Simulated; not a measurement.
# Magnetic order in a calculation of MnO₂

MnO₂ in the hexagonal space group P6₃/mmc. Collinear spins, PBEsol+U. Red arrows stand for moments up, blue ones for moments down; the arrows' direction in space is only a way to draw them. Other atoms are drawn small. Thin lines mark a cell that repeats in the calculation.

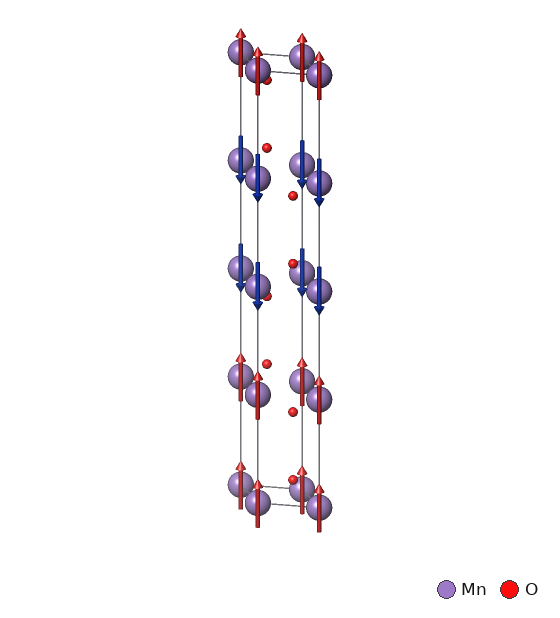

The Mn atoms carry 2.77 μB each, as the program attributes them to the atoms. Weaker moments, up to 0.10 μB on O, have no arrow. Counted once each, as many moments point up as down, so the order is antiferromagnetic; the picture shows some atoms more than once. Seen from any one Mn atom, all six Mn at 2.85 Å are parallel; all six Mn at 4.94 Å are parallel; of the 2 Mn at 5.11 Å, 1 is parallel and 1 antiparallel. Whether this order is the lowest in energy takes runs of other orders to tell.

Measured cost: 33 s on 4 threads of Intel Xeon Platinum 8259CL at 2.50GHz (Skylake/Cascade Lake), shared host (SCF, PBEsol+U, spin-polarised, MnO2, 12 atoms, k-mesh 12×12×2, cutoff 420 eV).
